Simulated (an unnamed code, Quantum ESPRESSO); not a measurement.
## AgBr (F-43m): Raman and infrared activity

Wanted: vibrational spectra of AgBr (F-43m) from linear and non-linear response.

Method: DFT LDA, scalar-relativistic, plane waves, PseudoDojo norm-conserving pseudopotentials, in Quantum ESPRESSO 8.0 development, patched.

### Step 1. The structure

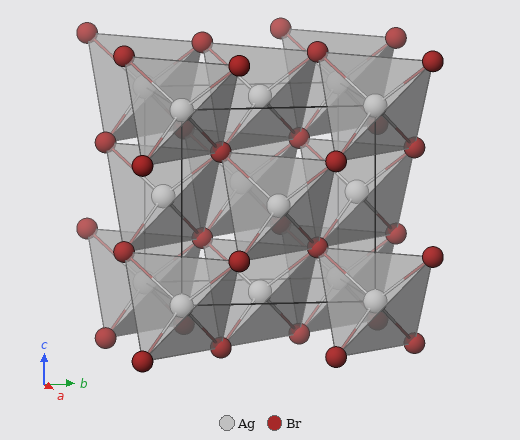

Start, viewed slightly off an axis; silver light grey, bromine red. This picture shows the conventional cell, with its axes. Some periodic images of atoms are drawn too.

### Step 2. A probe with smearing

A cheap run with smearing and empty bands tells whether the crystal has a gap, which decides between fixed occupations and smearing later on.

The input, probe.in:

```
&control
   calculation = 'scf'
   prefix = 'x'
   outdir = './tmp'
   pseudo_dir = './pseudo'
   tprnfor = .true.
   tstress = .true.
   verbosity = 'high'
/
&system
   ibrav = 0
   nat = 2
   ntyp = 2
   ecutwfc = 78.0
   occupations = 'smearing'
   smearing = 'gaussian'
   degauss = 0.01
/
&electrons
   conv_thr = 1.0d-07
   mixing_beta = 0.7
   electron_maxstep = 100
/
ATOMIC_SPECIES
 Ag    107.8682  Ag.upf
 Br     79.9040  Br.upf
CELL_PARAMETERS angstrom
    -3.119896340    0.000000000    3.119896340
     0.000000000    3.119896340    3.119896340
    -3.119896340    3.119896340    0.000000000
ATOMIC_POSITIONS crystal
 Ag     0.000000000   0.000000000   0.000000000
 Br     0.750000000   0.750000000   0.750000000
K_POINTS automatic
 6 6 6 0 0 0
```

Started as:

```
$ OMP_NUM_THREADS=1 mpirun -n 4 pw.x -nk 4 -in probe.in > probe.out
```

What it wrote:

```text
[banners, grids, parts of the stress and lines that vanish by symmetry left out]
Program PWSCF v.8.0dev
     Message from routine setup:
     using ibrav=0 with symmetry is DISCOURAGED, use correct ibrav instead
[...]
kinetic-energy cutoff     =      78.0000  Ry
     charge density cutoff     =     312.0000  Ry
     scf convergence threshold =      1.0E-07
[...]
Exchange-correlation= SLA-PW-NOGX-NOGC
                           (   1   4   0   0   0   0   0)
[...]
24 Sym. Ops. (no inversion) found
[...]
(     0          1          0      )
                  (     0          0          1      )
[...]
(  0.0000000  1.0000000  0.0000000 )
                  ( -0.0000000 -0.0000000  1.0000000 )
[...]
(     1          0         -1      )
                  (     0          0         -1      )
[...]
(  0.0000000  1.0000000  0.0000000 )
[...]
(    -1          0          1      )
                  (    -1          0          0      )
[...]
( -0.0000000 -0.0000000  1.0000000 )
                  (  0.0000000 -1.0000000 -0.0000000 )
[...]
number of k points=    16  Gaussian smearing, width (Ry)=  0.0100
[...]
End of self-consistent calculation
[...]
the Fermi energy is     5.0709 ev
!    total energy              =    -341.56360248 Ry
[...]
convergence has been achieved in   6 iterations
[...]
atom    1 type  1   force =    -0.00000000   -0.00000000    0.00000000
     atom    2 type  2   force =     0.00000000   -0.00000000    0.00000000
[...]
Total force =     0.000000     Total SCF correction =     0.000000
[...]
total   stress  (Ry/bohr**3)                   (kbar)     P=      -36.81
[...]
XML data file, charge density, pseudopotentials, collected wavefunctions

   JOB DONE.
```

The job ended after 5.2 s (4 MPI ranks of Arm Neoverse V1, shared host; 20 s of CPU time).

Numbers from this step:

| Quantity | Value |
| --- | --- |
| volume per atom | 30.37 Å³ |
| pressure | -3.681 GPa |
| gap on the k-mesh | 0.7859 eV |

A gap of 0.79 eV opens on this mesh, so the crystal is taken as an insulator; the start stands at -3.7 GPa.

### Step 3. Relaxation

The harmonic expansion starts where the forces on the atoms vanish, and stress shifts the frequencies, so cell and atoms are relaxed with tight thresholds.

The input, relax.in:

```
&control
   calculation = 'vc-relax'
   prefix = 'x'
   outdir = './tmp'
   pseudo_dir = './pseudo'
   tprnfor = .true.
   tstress = .true.
   forc_conv_thr = 2.0d-05
   etot_conv_thr = 1.0d-07
   nstep = 40
/
&system
   ibrav = 0
   nat = 2
   ntyp = 2
   ecutwfc = 78.0
   occupations = 'fixed'
   nbnd = 15
/
&electrons
   conv_thr = 1.0d-11
   mixing_beta = 0.7
   electron_maxstep = 100
/
&ions
/
&cell
   press_conv_thr = 0.2
/
ATOMIC_SPECIES
 Ag    107.8682  Ag.upf
 Br     79.9040  Br.upf
CELL_PARAMETERS angstrom
    -3.119896340    0.000000000    3.119896340
     0.000000000    3.119896340    3.119896340
    -3.119896340    3.119896340    0.000000000
ATOMIC_POSITIONS crystal
 Ag     0.000000000   0.000000000   0.000000000
 Br     0.750000000   0.750000000   0.750000000
K_POINTS automatic
 6 6 6 0 0 0
```

Started as:

```
$ OMP_NUM_THREADS=1 mpirun -n 4 pw.x -nk 4 -in relax.in > relax.out
```

What it wrote:

```text
[banners, grids, parts of the stress and lines that vanish by symmetry left out]
[banner, memory and clock lines left out]
Program PWSCF v.8.0dev

[...]
kinetic-energy cutoff     =      78.0000  Ry
     charge density cutoff     =     312.0000  Ry
     scf convergence threshold =      1.0E-11
[...]
energy convergence thresh.=      1.0E-07
     force convergence thresh. =      2.0E-05
     press convergence thresh. =      2.0E-01
     Exchange-correlation= SLA-PW-NOGX-NOGC
                           (   1   4   0   0   0   0   0)
[...]
24 Sym. Ops. (no inversion) found
[...]
number of k points=    16
[...]
End of self-consistent calculation
[...]
highest occupied, lowest unoccupied level (ev):     4.6660    5.4517
!    total energy              =    -341.56360253 Ry
[...]
convergence has been achieved in   9 iterations
[...]
atom    1 type  1   force =    -0.00000000   -0.00000000    0.00000000
     atom    2 type  2   force =     0.00000000   -0.00000000    0.00000000
     Total force =     0.000000     Total SCF correction =     0.000000
[...]
total   stress  (Ry/bohr**3)                   (kbar)     P=      -37.40
[...]
number of bfgs steps    =   0
[...]
CELL_PARAMETERS (angstrom)
[...]
ATOMIC_POSITIONS (crystal)
Ag               0.0000000000       -0.0000000000       -0.0000000000
Br               0.7500000000        0.7500000000        0.7500000000
[...]
New effective cutoffs (rho, wfc):  315.19   78.99
[...]
End of self-consistent calculation
[...]
highest occupied, lowest unoccupied level (ev):     4.9232    5.6880
!    total energy              =    -341.56543261 Ry
[...]
convergence has been achieved in   7 iterations
[...]
atom    1 type  1   force =    -0.00000000   -0.00000000    0.00000000
     atom    2 type  2   force =     0.00000000    0.00000000   -0.00000000
     Total force =     0.000000     Total SCF correction =     0.000000
[...]
total   stress  (Ry/bohr**3)                   (kbar)     P=      -31.83
[...]
number of bfgs steps    =   1
[...]
WARNING: bfgs curvature condition failed, Theta= 0.952
[...]
CELL_PARAMETERS (angstrom)
[...]
ATOMIC_POSITIONS (crystal)
Ag               0.0000000000       -0.0000000000       -0.0000000000
Br               0.7500000000        0.7500000000        0.7500000000
[...]
New effective cutoffs (rho, wfc):  321.33   80.53
[...]
End of self-consistent calculation
[...]
highest occupied, lowest unoccupied level (ev):     5.3222    6.0558
!    total energy              =    -341.56755600 Ry
[...]
convergence has been achieved in   8 iterations
[...]
atom    1 type  1   force =    -0.00000000    0.00000000   -0.00000000
     atom    2 type  2   force =     0.00000000   -0.00000000   -0.00000000
     Total force =     0.000000     Total SCF correction =     0.000000
[...]
total   stress  (Ry/bohr**3)                   (kbar)     P=      -22.40
[...]
number of bfgs steps    =   2
[...]
CELL_PARAMETERS (angstrom)
[...]
ATOMIC_POSITIONS (crystal)
[...]
New effective cutoffs (rho, wfc):  330.87   82.92
[...]
End of self-consistent calculation
[...]
Total force =     0.000000     Total SCF correction =     0.000000
[...]
total   stress  (Ry/bohr**3)                   (kbar)     P=       -5.28
[...]
number of bfgs steps    =   3
[...]
CELL_PARAMETERS (angstrom)
[...]
ATOMIC_POSITIONS (crystal)
[...]
New effective cutoffs (rho, wfc):  333.79   83.65
[...]
End of self-consistent calculation
[...]
highest occupied, lowest unoccupied level (ev):     6.1470    6.8203
!    total energy              =    -341.56925616 Ry
[...]
convergence has been achieved in   8 iterations
[...]
atom    1 type  1   force =    -0.00000000   -0.00000000    0.00000000
     atom    2 type  2   force =    -0.00000000    0.00000000   -0.00000000
     Total force =     0.000000     Total SCF correction =     0.000000
[...]
total   stress  (Ry/bohr**3)                   (kbar)     P=        0.61
[...]
number of bfgs steps    =   4
[...]
CELL_PARAMETERS (angstrom)
[...]
ATOMIC_POSITIONS (crystal)
[...]
New effective cutoffs (rho, wfc):  333.49   83.58
[...]
End of self-consistent calculation
[...]
highest occupied, lowest unoccupied level (ev):     6.1268    6.8016
!    total energy              =    -341.56925717 Ry
[...]
convergence has been achieved in   7 iterations
[...]
atom    1 type  1   force =    -0.00000000    0.00000000    0.00000000
     atom    2 type  2   force =     0.00000000   -0.00000000   -0.00000000
     Total force =     0.000000     Total SCF correction =     0.000000
[...]
total   stress  (Ry/bohr**3)                   (kbar)     P=       -0.01
[...]
number of bfgs steps    =   5
[...]
small trust_radius: resetting bfgs history
[...]
CELL_PARAMETERS (angstrom)
[...]
ATOMIC_POSITIONS (crystal)
[...]
New effective cutoffs (rho, wfc):  333.49   83.58
[...]
End of self-consistent calculation
[...]
highest occupied, lowest unoccupied level (ev):     6.1269    6.8017
!    total energy              =    -341.56925717 Ry
[...]
convergence has been achieved in   3 iterations
[...]
atom    1 type  1   force =     0.00000000    0.00000000    0.00000000
     atom    2 type  2   force =     0.00000000    0.00000000    0.00000000
     Total force =     0.000000     Total SCF correction =     0.000000
[...]
total   stress  (Ry/bohr**3)                   (kbar)     P=       -0.01
[...]
bfgs converged in   7 scf cycles and   6 bfgs steps
[...]
End of BFGS Geometry Optimization
     Final enthalpy           =    -341.5692571741 Ry
     File ./tmp/x.bfgs deleted, as requested
[...]
CELL_PARAMETERS (angstrom)
[...]
ATOMIC_POSITIONS (crystal)
Ag               0.0000000000       -0.0000000000        0.0000000000
Br               0.7500000000        0.7500000000        0.7500000000
[...]
Final scf calculation at the relaxed structure.
[...]
kinetic-energy cutoff     =      78.0000  Ry
     charge density cutoff     =     312.0000  Ry
     scf convergence threshold =      1.0E-13
[...]
press convergence thresh. =      2.0E-01
     Exchange-correlation= SLA-PW-NOGX-NOGC
                           (   1   4   0   0   0   0   0)
[...]
24 Sym. Ops. (no inversion) found
[...]
number of k points=    16
[...]
End of self-consistent calculation
[...]
highest occupied, lowest unoccupied level (ev):     6.1269    6.8017
!    total energy              =    -341.56898914 Ry
[...]
convergence has been achieved in  11 iterations
[...]
atom    1 type  1   force =     0.00000000   -0.00000000    0.00000000
     atom    2 type  2   force =    -0.00000000    0.00000000   -0.00000000
     Total force =     0.000000     Total SCF correction =     0.000000
[...]
total   stress  (Ry/bohr**3)                   (kbar)     P=       -1.83
[...]
XML data file, charge density, pseudopotentials, collected wavefunctions
```

It took 37 s on 4 MPI ranks; 2.4 min of CPU time.

The steps of the relaxation:

| step | energy less that of the first step (eV) | largest force (eV/Å) | pressure (GPa) | volume (Å³) |
| --- | --- | --- | --- | --- |
| 1 | 0.0000 | 0.0000 | -3.74 | 60.74 |
| 2 | -0.0249 | 0.0000 | -3.18 | 59.59 |
| 3 | -0.0538 | 0.0000 | -2.24 | 57.89 |
| 4 | -0.0758 | 0.0000 | -0.53 | 55.40 |
| 5 | -0.0769 | 0.0000 | 0.06 | 54.67 |
| 6 | -0.0769 | 0.0000 | 0.00 | 54.75 |
| 7 | -0.0769 | 0.0000 | 0.00 | 54.75 |
| 8 | -0.0733 | 0.0000 | -0.18 | 54.75 |

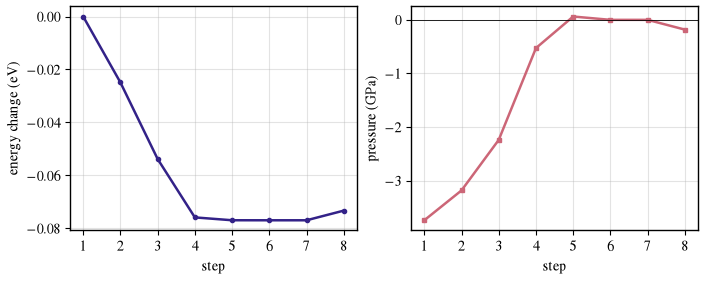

Energy and pressure along the relaxation.

| conventional cell, symmetrised | before | after | change |
| --- | --- | --- | --- |
| a (Å) | 6.240 | 6.028 | -3.4 % |
| b (Å) | 6.240 | 6.028 | -3.4 % |
| c (Å) | 6.240 | 6.028 | -3.4 % |
| volume (Å³/atom) | 30.37 | 27.37 | -9.9 % |

Final coordinates:

```cif
data_structure
_symmetry_space_group_name_H-M 'P 1'
_symmetry_Int_Tables_number 1
_cell_length_a 4.2621
_cell_length_b 4.2621
_cell_length_c 4.2621
_cell_angle_alpha 60.000
_cell_angle_beta 60.000
_cell_angle_gamma 60.000
_cell_volume 54.75
loop_
_atom_site_label
_atom_site_type_symbol
_atom_site_fract_x
_atom_site_fract_y
_atom_site_fract_z
_atom_site_occupancy
Ag1 Ag 0.00000 0.00000 0.00000 1
Br2 Br 0.75000 0.75000 0.75000 1
```

The last row of the table of steps is pw.x's closing run on a basis chosen anew for the final cell, so its energy can jump.

This step gave:

```yaml
volume_per_atom: 27.37 Å³
pressure: -0.1830 GPa
gap_on_the_k_mesh: 0.6748 eV
```

The volume changes by -9.9 % from the cell with which this run began.

### Step 4. Relaxing the cell and atoms

A variable-cell run keeps the plane waves of its start, so its end shows a stress on a fresh basis; a second run from that cell removes it.

Changes to relax.in since step 3:

```diff
@@ -33,5 +33,5 @@
 CELL_PARAMETERS angstrom
-    -3.119896340    0.000000000    3.119896340
-     0.000000000    3.119896340    3.119896340
-    -3.119896340    3.119896340    0.000000000
+    -3.013794850    0.000000000    3.013794850
+     0.000000000    3.013794850    3.013794850
+    -3.013794850    3.013794850    0.000000000
 ATOMIC_POSITIONS crystal
```

What it wrote:

```text
[banners, grids, parts of the stress and lines that vanish by symmetry left out]
[banner, memory and clock lines left out]
Program PWSCF v.8.0dev

[...]
kinetic-energy cutoff     =      78.0000  Ry
     charge density cutoff     =     312.0000  Ry
     scf convergence threshold =      1.0E-11
[...]
energy convergence thresh.=      1.0E-07
     force convergence thresh. =      2.0E-05
     press convergence thresh. =      2.0E-01
     Exchange-correlation= SLA-PW-NOGX-NOGC
                           (   1   4   0   0   0   0   0)
[...]
24 Sym. Ops. (no inversion) found
[...]
number of k points=    16
[...]
End of self-consistent calculation
[...]
highest occupied, lowest unoccupied level (ev):     6.1269    6.8017
!    total energy              =    -341.56898914 Ry
[...]
convergence has been achieved in   9 iterations
[...]
atom    1 type  1   force =    -0.00000000   -0.00000000    0.00000000
     atom    2 type  2   force =     0.00000000    0.00000000   -0.00000000
     Total force =     0.000000     Total SCF correction =     0.000000
[...]
total   stress  (Ry/bohr**3)                   (kbar)     P=       -1.83
[...]
number of bfgs steps    =   0
[...]
CELL_PARAMETERS (angstrom)
[...]
ATOMIC_POSITIONS (crystal)
Ag               0.0000000000        0.0000000000       -0.0000000000
Br               0.7500000000        0.7500000000        0.7500000000
[...]
New effective cutoffs (rho, wfc):  311.78   78.05
[...]
End of self-consistent calculation
[...]
highest occupied, lowest unoccupied level (ev):     6.1408    6.8147
!    total energy              =    -341.56899290 Ry
[...]
convergence has been achieved in   5 iterations
[...]
atom    1 type  1   force =     0.00000000    0.00000000   -0.00000000
     atom    2 type  2   force =     0.00000000    0.00000000    0.00000000
     Total force =     0.000000     Total SCF correction =     0.000000
[...]
total   stress  (Ry/bohr**3)                   (kbar)     P=       -1.38
[...]
number of bfgs steps    =   1
[...]
CELL_PARAMETERS (angstrom)
[...]
ATOMIC_POSITIONS (crystal)
Ag              -0.0000000000        0.0000000000       -0.0000000000
Br               0.7500000000        0.7500000000        0.7500000000
[...]
New effective cutoffs (rho, wfc):  312.07   78.12
[...]
End of self-consistent calculation
[...]
highest occupied, lowest unoccupied level (ev):     6.1616    6.8340
!    total energy              =    -341.56899656 Ry
[...]
convergence has been achieved in   6 iterations
[...]
atom    1 type  1   force =     0.00000000    0.00000000    0.00000000
     atom    2 type  2   force =     0.00000000    0.00000000    0.00000000
     Total force =     0.000000     Total SCF correction =     0.000000
[...]
total   stress  (Ry/bohr**3)                   (kbar)     P=       -0.70
[...]
number of bfgs steps    =   2
[...]
CELL_PARAMETERS (angstrom)
[...]
ATOMIC_POSITIONS (crystal)
[...]
New effective cutoffs (rho, wfc):  312.37   78.19
[...]
End of self-consistent calculation
[...]
highest occupied, lowest unoccupied level (ev):     6.1834    6.8543
!    total energy              =    -341.56899783 Ry
[...]
convergence has been achieved in   6 iterations
[...]
atom    1 type  1   force =    -0.00000000   -0.00000000    0.00000000
     atom    2 type  2   force =     0.00000000    0.00000000    0.00000000
     Total force =     0.000000     Total SCF correction =     0.000000
[...]
total   stress  (Ry/bohr**3)                   (kbar)     P=        0.01
[...]
number of bfgs steps    =   3
[...]
small trust_radius: resetting bfgs history
[...]
CELL_PARAMETERS (angstrom)
[...]
ATOMIC_POSITIONS (crystal)
[...]
New effective cutoffs (rho, wfc):  312.37   78.19
[...]
End of self-consistent calculation
[...]
highest occupied, lowest unoccupied level (ev):     6.1833    6.8542
!    total energy              =    -341.56899783 Ry
[...]
convergence has been achieved in   3 iterations
[...]
atom    1 type  1   force =    -0.00000000    0.00000000   -0.00000000
     atom    2 type  2   force =     0.00000000    0.00000000    0.00000000
     Total force =     0.000000     Total SCF correction =     0.000000
[...]
total   stress  (Ry/bohr**3)                   (kbar)     P=        0.01
[...]
bfgs converged in   5 scf cycles and   4 bfgs steps
[...]
End of BFGS Geometry Optimization
     Final enthalpy           =    -341.5689978311 Ry
     File ./tmp/x.bfgs deleted, as requested
[...]
CELL_PARAMETERS (angstrom)
[...]
ATOMIC_POSITIONS (crystal)
Ag               0.0000000000        0.0000000000       -0.0000000000
Br               0.7500000000        0.7500000000        0.7500000000
[...]
Final scf calculation at the relaxed structure.
[...]
kinetic-energy cutoff     =      78.0000  Ry
     charge density cutoff     =     312.0000  Ry
     scf convergence threshold =      1.0E-13
[...]
press convergence thresh. =      2.0E-01
     Exchange-correlation= SLA-PW-NOGX-NOGC
                           (   1   4   0   0   0   0   0)
[...]
24 Sym. Ops. (no inversion) found
[...]
number of k points=    16
[...]
End of self-consistent calculation
[...]
highest occupied, lowest unoccupied level (ev):     6.1833    6.8542
!    total energy              =    -341.56898156 Ry
[...]
convergence has been achieved in  10 iterations
[...]
atom    1 type  1   force =    -0.00000000   -0.00000000    0.00000000
     atom    2 type  2   force =     0.00000000    0.00000000   -0.00000000
     Total force =     0.000000     Total SCF correction =     0.000000
[...]
total   stress  (Ry/bohr**3)                   (kbar)     P=       -0.09
[...]
XML data file, charge density, pseudopotentials, collected wavefunctions
```

The job ended after 23 s (4 MPI ranks; 91 s of CPU time).

Step by step:

| step | energy less that of the first step (eV) | largest force (eV/Å) | pressure (GPa) | volume (Å³) |
| --- | --- | --- | --- | --- |
| 1 | 0.0000 | 0.0000 | -0.18 | 54.75 |
| 2 | -0.0001 | 0.0000 | -0.14 | 54.70 |
| 3 | -0.0001 | 0.0000 | -0.07 | 54.62 |
| 4 | -0.0001 | 0.0000 | 0.00 | 54.54 |
| 5 | -0.0001 | 0.0000 | 0.00 | 54.54 |
| 6 | 0.0001 | 0.0000 | -0.01 | 54.54 |

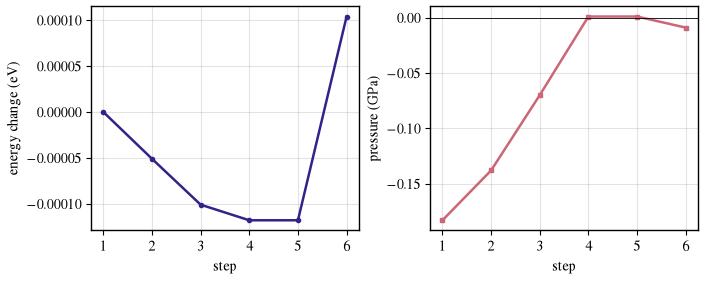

Energy and pressure along the relaxation.

| conventional cell, symmetrised | before | after | change |
| --- | --- | --- | --- |
| a (Å) | 6.028 | 6.020 | -0.1 % |
| b (Å) | 6.028 | 6.020 | -0.1 % |
| c (Å) | 6.028 | 6.020 | -0.1 % |
| volume (Å³/atom) | 27.37 | 27.27 | -0.4 % |

The relaxed structure:

```
CELL_PARAMETERS angstrom
-3.00999 0.00000 3.00999
0.00000 3.00999 3.00999
-3.00999 3.00999 0.00000
ATOMIC_POSITIONS crystal
Ag 0.00000 0.00000 0.00000
Br 0.75000 0.75000 0.75000
```

The last row of the table of steps is pw.x's closing run on a basis chosen anew for the final cell, so its energy can jump.

Numbers from this step:

* volume per atom: 27.27 Å³
* pressure: -0.009 GPa
* gap on the k-mesh: 0.6709 eV

The volume changes by -0.4 % from the cell with which this run began.

(Continued in part 2 of 3.)

[Host names and launcher messages were left out of these logs when they were recorded.]

[Logs are printed without paths, hosts, clocks, repeated set-up lines and the standing remarks that a program may print on its own settings, such as how far it seeks lower states.]

[Hosts, paths, dates, database ids (printed as entryN), source tags and the programs' standing remarks are cut or masked in the printed files.]
